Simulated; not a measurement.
# Heat capacity of Zn from its phonons

Zinc (Zn), hexagonal, space group P6₃/mmc (No. 194), a = 2.640 Å and c = 5.063 Å. The phonons behind the curve were computed with PBE from force constants that density-functional perturbation theory gave on 6 × 6 × 2 wavevectors (a plane-wave cutoff of 420 eV and 24 × 24 × 10 k-points), at the computed lattice constants.

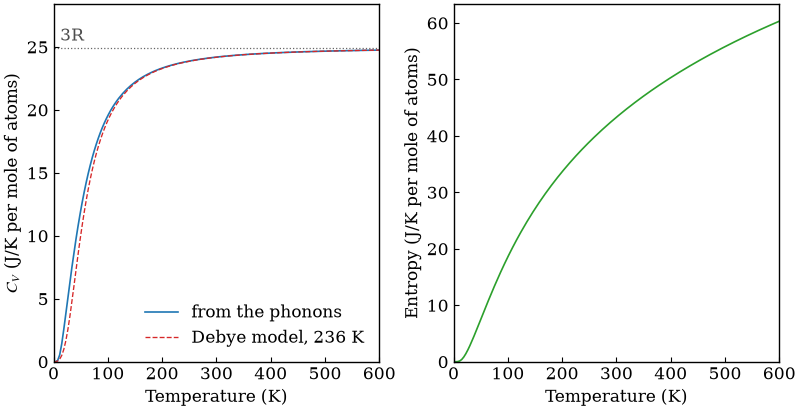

At 300 K the heat capacity is 24.2 J/K per mole of atoms, 97 % of the classical 3R = 24.9. It passes half of the classical value at 52 K. The highest phonon frequency is 215 cm⁻¹, which corresponds to 309 K: far below that temperature the stiffest modes are hardly excited. The dashed line is a Debye model with 236 K, taken from the second moment of the spectrum. It departs most near 34 K, where it is 2.7 J/K lower than the sum over the computed modes. The vibrational entropy at 300 K is 43.3 J/K per mole of atoms. All of this is harmonic, at constant volume.

Measured cost: 13 min on 4 threads of Arm Neoverse V1, shared host (DFPT phonons, PBE, Zn, 2 atoms, k-mesh 24×24×10, cutoff 420 eV, q-mesh 6×6×2).
